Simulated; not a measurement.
# Run report: Al₂O₃, single-point calculation

Al₂O₃ (5 atoms in the cell), computed with DFT, PBE, dispersion d3bj, plane waves, PAW, no spin polarisation.

The structure derives from a Materials Project entry. Figures and captions count atoms from 1; the log counts them from 0 in places.

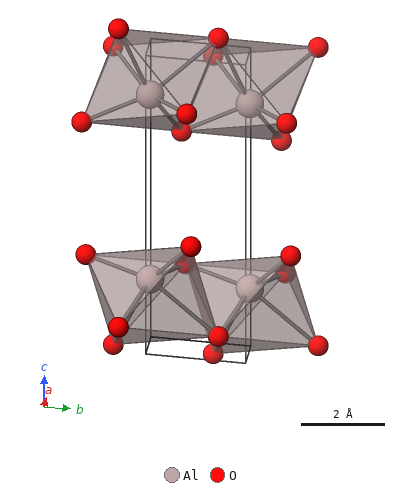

*The input geometry (polyhedral view of the cell of the calculation, set on other vectors, seen at an oblique angle; polyhedra are completed across the faces of the cell).*

**Input file**
```yaml
crystal:
  lattice:
    - [2.8673640938, 0.0, 0.0]
    - [-1.4336820469, 2.4832101471, 0.0]
    - [0.0, 0.0, 7.301093588]
  atoms:
    - { symbol: Al, position: [-0.007073731, 0.0143966562, 0.1941233315] }
    - { symbol: Al, position: [-0.007073731, 0.0143966562, 0.8128457135] }
    - { symbol: O, position: [0.3616282572, 0.6090800419, 0.2699933163] }
    - { symbol: O, position: [0.6595929357, 0.3477299895, 0.0034845225] }
    - { symbol: O, position: [0.3262596024, 0.6810633229, 0.7195531162] }
basis:
  ecutwfc: 420
  ecutrho_ratio: 6
kpoints:
  mp_grid: { grid: [12, 12, 4] }
hamiltonian:
  xc: pbe
  dispersion: d3bj
scf:
  occupations: { method: cold, width: 0.025 }
  lower_state_search: "off"
output:
  forces: true
  eigenvalues: true
  stress: true
```

Launch command:
```bash
dft run input.yaml --threads 1 --pin off --max-ram 2560MiB --backend cpu --events-out ev --progress --plain --runs-dir out
```

**Output**
```
Engine: dft, aarch64-unknown-linux-gnu
Pseudopotentials: kind: paw
Pseudopotential: Al, paw, valence charge 3, recommended cutoff 420 eV (normal), Al.paw
Pseudopotential: O, paw, valence charge 6, recommended cutoff 420 eV (normal), O.paw
Functional definition: PBE
  parameter kappa = 0.804
  parameter beta = 0.06672455060314922
  exchange = pbe_x(kappa = kappa, mu = beta*pi^2/3)
  correlation = pbe_c(beta = beta)
Crystal: 5 atoms, lattice volume = 51.986 Å³
Basis set: ecut = 420 eV, 1033 PW (Γ), exchange–correlation on 48×48×120 points (8 copies of the dense FFT grid, shifted against one another)
Bands: 17, of which v1, the nominal top of the filled ones, is band 12 counted from 1 (11 counted from 0)
Symmetry: 1 space group operations
Space group: P1 (ITA 1), of the structure as read, at distance tolerance 3.7e-5 Å
k-points: 292 of 576 (time reversal used)
Non-local potential: Al, projectors of the file, l = 0: 2, l = 1: 2, l = 2: 1
Non-local potential: O, projectors of the file, l = 0: 2, l = 1: 2, l = 2: 1
PAW form: soft (Blöchl's): semilocal exchange-correlation on the pseudo side does not see the compensation charge
PAW one-centre angular grid: Al, 110 points (default); XC on 64 Gauss nodes
PAW one-centre angular grid: O, 110 points (default); XC on 64 Gauss nodes
Initial density: superposition of atomic densities (neutral atoms: chi_scale 0, normalization atom), corrected by the library's trained network
Initial wavefunctions: pseudopotential atomic-orbital guess
Functional: x = pbe(κ = 0.804, μ = 0.2195149727645171), c = pbe(β = 0.06672455060314922)
SCF iter   1: F=—  HF=-2783.894249 eV  |F-HF|=—  |Δ(HF+E_count)|=         —  Δρ=2.97e-3  dr2=5.44e-3  ethr=1.77e-3  ⟨swp⟩=6.7  Hψ=31708  notcnv=0
preconditioner: auto → none  [insulator: Δε(μ)=4.660 eV  Ē_g=16.343 eV  σ=0.025 eV  W_gap=1.00  n_scr=4 (ndim 8)  ℏωp=25.2 eV  f_vac=0.108  D(μ)=0.00/eV (n_scr^D=0)  ε∞_Penn≈3.4]
SCF iter   2: F=—  HF=-2783.894468 eV  |F-HF|=—  |Δ(HF+E_count)|=   2.19e-4  S|Δr|=    0.00e0  Δρ=2.31e-3  dr2=2.23e-3  ethr=2.27e-5  ⟨swp⟩=2.3  Hψ=11484  notcnv=0  defer=292
SCF iter   3: F=—  HF=-2783.894108 eV  |F-HF|=—  |Δ(HF+E_count)|=   3.60e-4  S|Δr|=    0.00e0  Δρ=9.43e-4  dr2=1.91e-4  ethr=9.28e-6  ⟨swp⟩=2.3  Hψ=8295  notcnv=0
automatic band count: iteration 3 solves 16 bands in place of 17: the levels show a gap, and the empty bands left out lie too high to hold charge; the band table lists the bands solved (type scf.n_extra_bands for more)
SCF iter   4: F=—  HF=-2783.894263 eV  |F-HF|=—  |Δ(HF+E_count)|=   1.55e-4  S|Δr|=    0.00e0  Δρ=3.32e-4  dr2=2.75e-5  ethr=7.95e-7  ⟨swp⟩=2.0  Hψ=7374  notcnv=0
SCF iter   5: F=—  HF=-2783.894314 eV  |F-HF|=—  |Δ(HF+E_count)|=   5.02e-5  S|Δr|=    0.00e0  Δρ=7.66e-5  dr2=1.03e-6  ethr=1.15e-7  ⟨swp⟩=2.0  Hψ=7355  notcnv=0
SCF iter   6: F=—  HF=-2783.894316 eV  |F-HF|=—  |Δ(HF+E_count)|=   1.85e-6  S|Δr|=    0.00e0  Δρ=2.85e-5  dr2=1.53e-7  ethr=4.30e-9  ⟨swp⟩=2.2  Hψ=7903  notcnv=0
SCF iter   7: F=-2783.894316 eV  HF=-2783.894316 eV  |F-HF|=4.62e-9  |Δ(HF+E_count)|=   2.54e-7  S|Δr|=    0.00e0  Δρ=6.63e-6  dr2=1.49e-8  ethr=4.17e-10  ⟨swp⟩=6.9  Hψ=24259  notcnv=0
SCF 1 converged in 7 iterations: F = -2783.894316 eV  dr2 = 1.49e-8
  greatest PAW one-centre occupation: 0.868 electrons in one spin orbital (limit 2), on the O atom at site 2 (counted from 0), in its partial waves of l = 0
SCF converged after 7 iterations
Stability not checked: this state was not tested for a lower state beside it, because cold or Methfessel-Paxton smearing, or corrected tetrahedra, fill the levels in a way that the test cannot read (fill_not_monotonic; see scf.lower_state_search)
Free energy (F): -2783.894316 eV
Harris-Foulkes:  -2783.894316 eV  (|F-HF|=4.62e-9)
Internal energy: -2783.894316 eV  (E = F + TS)
E sigma→0 (E₀):  -2783.894316 eV
Fermi energy:    7.527353 eV
Step filling:    the computed levels leave a gap of 4.6339 eV = 185.4 smearing widths at the electron count; against every level under it full and every level over it empty, smearing changes F+E_penalty+E_count by +0.00e0 meV and its σ→0 estimate by +0.00e0 meV
--- Per-component energies (eV) ---
  E_band       = -31.339009
  E_kinetic    = 591.086525
  E_local      = -1428.143807  (includes V_loc(G=0)·N_el)
  E_nonlocal   = 163.880932
  E_hartree    = 553.368605
  E_xc         = -306.266644
  E_vxc        = -347.602026  (∫ρ·V_xc dr)
  E_paw        = -1411.512728  (= ΣΔE_a)
  E_vpaw       = -117.299535  (= ΣTr[D̂ρ^β])
  E_aug_tail   = 0.001670  (compensation charges beyond the density's cutoff)
  E_ewald      = -945.335887
  E_disp       = -0.972982  (pairwise vdW)
  E_smearing   = -0.000000  (= −TS)
  E_closure    = -0.000000  (closes the sum)
  Σ components = -2783.894316   (vs F -2783.894316, Δ=0.00e0)
--- Forces (eV/Å), atoms counted from 1 ---
  atom   1  Al     1.78521810    -4.04924190    -2.89524493
  atom   2  Al    -0.04086847     0.03518326     0.37653188
  atom   3  O     -2.36151935     4.44988137     3.48942711
  atom   4  O      0.61226450    -0.43691388    -0.70066637
  atom   5  O      0.00492004     0.00106571    -0.27008843
  max |Σ_I F_I| component: 4.07e-5 eV/Å
--- Stress (GPa, compression-positive) ---
        3.323977       7.477564      -6.518259
        7.477490      19.707299       9.307710
       -6.518278       9.307649       7.789555
  P = ⅓ Tr σ = 10.2736 GPa (102.736 kbar)
--- Band table (eV; the first three rows and the last of 292) ---
  k-point 0: bands = ["-14.0598", "-12.9573", "-11.5287", "0.1102", "2.3470", "2.3781", "3.2970", "3.6456", "3.7185", "4.4847", "4.6669", "5.0151", "9.8266", "12.6582", "13.3608", "16.2304"]
  k-point 1: bands = ["-14.0519", "-12.9783", "-11.5124", "0.0078", "2.3752", "2.6328", "3.3003", "3.6451", "3.7136", "4.4844", "4.6012", "4.8207", "10.0810", "12.3871", "13.3236", "16.4968"]
  k-point 2: bands = ["-14.0438", "-12.9992", "-11.4964", "-0.0824", "2.3758", "2.9762", "3.3015", "3.6445", "3.7092", "4.3436", "4.4891", "4.7458", "10.3879", "12.0567", "13.3061", "16.7550"]
  k-point 291: bands = ["-12.3406", "-11.8022", "-11.3743", "-1.1667", "-0.7603", "0.3870", "1.5919", "2.7778", "3.0488", "3.5730", "3.9715", "4.6505", "12.9345", "13.9656", "14.5996", "15.5565"]
```

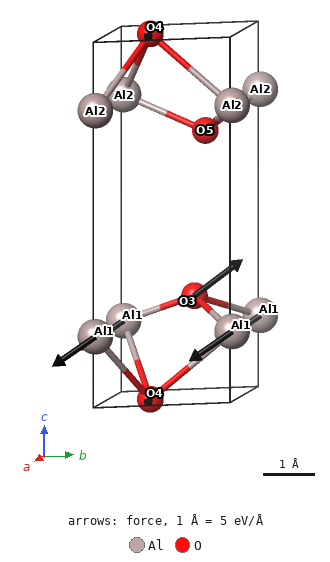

*Forces on the atoms as black arrows (ball-and-stick view of the cell of the calculation, seen slightly off an axis; atoms are numbered from 1 in the order of the input); the smallest are left out.*

The largest act on O3 (6.13 eV/Å); Al1 (5.29 eV/Å). The geometry is not a stationary point of this energy.

**Results in brief**

```tsv
quantity	value
outcome	converged
space group (tolerance 0.01 Å)	P1 (1)
electrons treated	24
free energy	−2783.8943 eV
Fermi energy	7.527 eV
gap on the k-point mesh	4.63 eV
pressure	10.27 GPa
largest force (length of the vector)	6.128 eV/Å
hardware	1 thread of Arm Neoverse V1, 24 GiB of memory available, shared host
wall time	28 s
peak memory	0.52 GiB
```

**Notes**

Settings chosen away from the usual ones: scf.lower_state_search set to off; scf.occupations.method set to cold (from gaussian); scf.occupations.width set to 0.025 (from 0.05); basis.ecutrho_ratio set to 6.
